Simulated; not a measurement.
**Geometry relaxation, with input and output: CH3Cl**

System: CH3Cl.
Method: RKS PBE0-D4/def2-TZVP.

Figures and captions count atoms from 1; the log counts them from 0 in places.

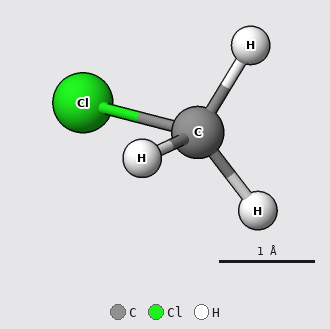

**Figure 1.** The starting structure (ball-and-stick view, seen at a tilt).

### Input
```yaml
crystal:
  periodic: [false, false, false]
  atoms:
    - {symbol: C, position_ang: [0.155049, 0.157019, 1.703900]}
    - {symbol: Cl, position_ang: [-0.829576, -0.820946, 0.553961]}
    - {symbol: H, position_ang: [1.201959, -0.074520, 1.532825]}
    - {symbol: H, position_ang: [-0.161152, -0.163402, 2.692730]}
    - {symbol: H, position_ang: [-0.075978, 1.204973, 1.538619]}
basis:
  gaussian: {orbitals: def2-TZVP}
hamiltonian: {xc: pbe0, dispersion: d4}
relax: {f_tol: 0.005, max_steps: 200}
```

Hardware: 4 threads of Arm Neoverse V1, 23 GiB of memory available, shared host.

Launch command:
```bash
dft run in.yaml --threads 4 --pin off --events-out ev --progress --plain --max-ram 9574MiB
```

### The program's output
```
Functional definition: PBE0
  name "PBE0"
  cite "Adamo & Barone, J. Chem. Phys. 110, 6158 (1999) doi:10.1063/1.478522"
  cite "Perdew, Burke & Ernzerhof, Phys. Rev. Lett. 77, 3865 (1996) doi:10.1103/PhysRevLett.77.3865"
  parent pbe
  parameter a = 0.25
  parameter kappa = 0.804
  parameter beta = 0.06672455060314922
  exchange = (1 - a)*pbe_x(kappa = kappa, mu = beta*pi^2/3) + a*exact_x
  correlation = pbe_c(beta = beta)
580 factors; their error is unknown
mean field evaluation 1: about -13601.1186 eV, gradient 3.5e1 eV
mean field evaluation 2: about -13599.9159 eV, gradient 4.0e1 eV
mean field evaluation 4: about -13603.8769 eV, gradient 8.0e-1 eV
mean field evaluation 8: about -13603.9087 eV, gradient 2.5e-1 eV
mean field -13603.90876636 eV, -499.9344261033 hartree, gradient 7.0e-5 eV, S^2 0.000000; 0 other end points of the search recorded, 0 dependent functions left out
the calculation of the forces begins
reference -13603.90878738 eV, -499.9344268756 hartree; 13, 13 occupied and 73, 73 virtual orbitals, 580 factors
relax step   1: F+E_penalty+E_count = -13603.94974430 eV  Δ(F+E_penalty+E_count) = +0.000e0 eV  max|allowed force component| = 5.409e-1 eV/Å  Δτ_max = 0.0000 Å  (23 SCF iters, accepted)
these checks for a lower state are left out or cut short: starts, cluster_reference, orbital_swaps, neighbouring_geometries, increment
580 factors; their error is unknown
mean field evaluation 16: about -13603.8851 eV, gradient 1.2e0 eV
mean field -13603.92042812 eV, -499.9348546649 hartree, gradient 1.2e-5 eV, S^2 0.000000; 0 other end points of the search recorded, 0 dependent functions left out
the calculation of the forces begins
reference -13603.92044914 eV, -499.9348554374 hartree; 13, 13 occupied and 73, 73 virtual orbitals, 580 factors
relax step   2: F+E_penalty+E_count = -13603.96142984 eV  Δ(F+E_penalty+E_count) = -1.169e-2 eV  max|allowed force component| = 2.758e-1 eV/Å  Δτ_max = 0.0233 Å  (29 SCF iters, accepted)
these checks for a lower state are left out or cut short: starts, cluster_reference, orbital_swaps, neighbouring_geometries, increment
580 factors; their error is unknown
mean field -13603.92389013 eV, -499.9349818915 hartree, gradient 1.1e-5 eV, S^2 0.000000; 0 other end points of the search recorded, 0 dependent functions left out
the calculation of the forces begins
reference -13603.92391117 eV, -499.9349826647 hartree; 13, 13 occupied and 73, 73 virtual orbitals, 580 factors
relax step   3: F+E_penalty+E_count = -13603.96494802 eV  Δ(F+E_penalty+E_count) = -3.518e-3 eV  max|allowed force component| = 9.934e-2 eV/Å  Δτ_max = 0.0149 Å  (28 SCF iters, accepted)
these checks for a lower state are left out or cut short: starts, cluster_reference, orbital_swaps, neighbouring_geometries, increment
580 factors; their error is unknown
mean field evaluation 32: about -13603.9245 eV, gradient 2.5e-1 eV
mean field -13603.92462101 eV, -499.9350087509 hartree, gradient 1.1e-5 eV, S^2 0.000000; 0 other end points of the search recorded, 0 dependent functions left out
the calculation of the forces begins
reference -13603.92464205 eV, -499.9350095241 hartree; 13, 13 occupied and 73, 73 virtual orbitals, 580 factors
relax step   4: F+E_penalty+E_count = -13603.96566825 eV  Δ(F+E_penalty+E_count) = -7.202e-4 eV  max|allowed force component| = 4.851e-3 eV/Å  Δτ_max = 0.0071 Å  (29 SCF iters, accepted)
```

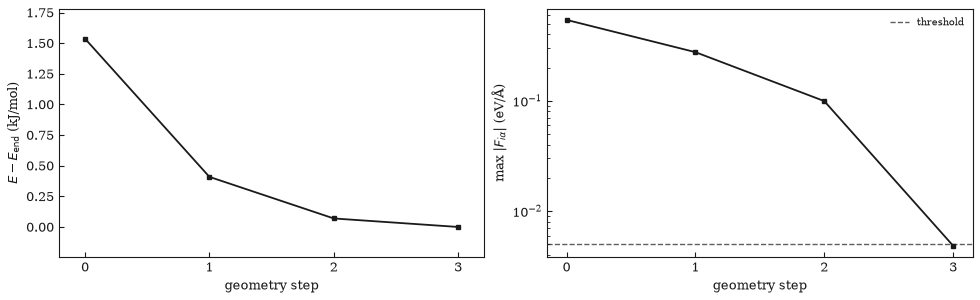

**Figure 2.** Progress of the relaxation, step by step (the first geometry is step 0 here and step 1 in the log).

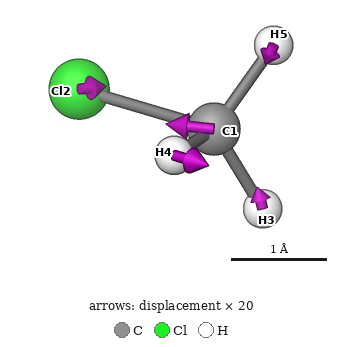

**Figure 3.** The starting structure with the displacements as pink arrows, magnified 20 times (ball-and-stick view, seen at a tilt). The two geometries are laid on each other by the best rigid fit. After 3 geometry steps the energy has fallen by 1.54 kJ/mol. Largest force component: 0.54 eV/Å at the start, 0.0049 eV/Å at the end. The largest move after the best rigid fit is that of C1, 0.026 Å. Largest moves by element: C 0.026 Å, H 0.024 Å, Cl 0.017 Å. Among the contacts that change: C1–Cl2 1.802 → 1.773 Å. Among the angles that change: Cl2–C1–H4 105.2° → 108.6°, H3–C1–H5 112.8° → 110.3°. (Atoms are counted from 1 in the order of the input.)

```
580 factors; their error is unknown
mean field -13603.92462101 eV, -499.9350087509 hartree, gradient 1.1e-5 eV, S^2 0.000000; 1 other end points of the search recorded, 0 dependent functions left out
the calculation of the forces begins
reference -13603.92464205 eV, -499.9350095241 hartree; 13, 13 occupied and 73, 73 virtual orbitals, 580 factors
Total energy: -13603.96568929 eV, -499.9365179823 hartree
Atom 0 at     0.136767     0.138791     1.699394 Å, force     0.001802     0.001825    -0.000473 eV/Å
Atom 1 at    -0.818952    -0.810374     0.546273 Å, force     0.001064     0.001057     0.001376 eV/Å
Atom 2 at     1.191021    -0.068879     1.531122 Å, force    -0.004829     0.001082     0.000958 eV/Å
Atom 3 at    -0.148218    -0.150491     2.708286 Å, force     0.000880     0.000887    -0.002791 eV/Å
Atom 4 at    -0.070317     1.194076     1.536960 Å, force     0.001084    -0.004851     0.000929 eV/Å
Dipole moment:     0.215290     0.213813     0.259758 e Å
```

### Trajectory as extended XYZ (Å, eV, eV/Å), 4 frames, from step=1 to step=4
```
5
Properties=species:S:1:pos:R:3:forces:R:3 step=1 energy=-13603.94974
C     0.1550    0.1570    1.7039   -0.5409  -0.5388  -0.2483
Cl   -0.8296   -0.8209    0.5540    0.2850   0.2833   0.1680
H     1.2020   -0.0745    1.5328    0.0235   0.0912  -0.0115
H    -0.1612   -0.1634    2.6927    0.1409   0.1408   0.1027
H    -0.0760    1.2050    1.5386    0.0914   0.0235  -0.0109
5
Properties=species:S:1:pos:R:3:forces:R:3 step=2 energy=-13603.96143
C     0.1439    0.1459    1.7058   -0.2758  -0.2745  -0.2438
Cl   -0.8231   -0.8145    0.5410    0.1820   0.1807   0.2163
H     1.1931   -0.0725    1.5300    0.0340   0.0369   0.0112
H    -0.1496   -0.1519    2.7094    0.0228   0.0230   0.0049
H    -0.0740    1.1961    1.5358    0.0370   0.0340   0.0114
5
Properties=species:S:1:pos:R:3:forces:R:3 step=3 energy=-13603.96495
C     0.1370    0.1390    1.7007    0.0273   0.0271   0.0227
Cl   -0.8147   -0.8061    0.5499   -0.0921  -0.0915  -0.0993
H     1.1896   -0.0706    1.5286    0.0266   0.0194   0.0315
H    -0.1495   -0.1518    2.7085    0.0188   0.0186   0.0137
H    -0.0720    1.1926    1.5344    0.0195   0.0264   0.0314
5
Properties=species:S:1:pos:R:3:forces:R:3 step=4 energy=-13603.96567
C     0.1368    0.1388    1.6994    0.0018   0.0018  -0.0005
Cl   -0.8190   -0.8104    0.5463    0.0011   0.0011   0.0014
H     1.1910   -0.0689    1.5311   -0.0048   0.0011   0.0010
H    -0.1482   -0.1505    2.7083    0.0009   0.0009  -0.0028
H    -0.0703    1.1941    1.5370    0.0011  -0.0049   0.0009
```

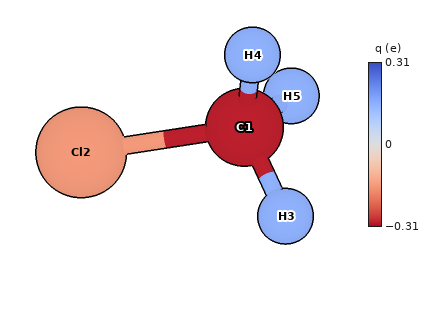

**Figure 4.** Mulliken charges, as the colour of each atom (ball-and-stick view, seen at a tilt; atoms are numbered from 1 in the order of the input; Mulliken charges depend strongly on the basis). By element: C −0.29, Cl −0.15 and H +0.15 e.

### Key numbers

- outcome: converged
- total energy: −13603.9657 eV
- mean-field energy: −13603.9246 eV
- dispersion energy: −0.0410 eV
- SCF solution under orbital rotations: stable
- largest force (length of the vector) at the end: 0.005 eV/Å
- dipole moment: 1.92 D
- wall time: 2.1 s (CPU time 7.2 s)
- peak memory: 0.45 GiB
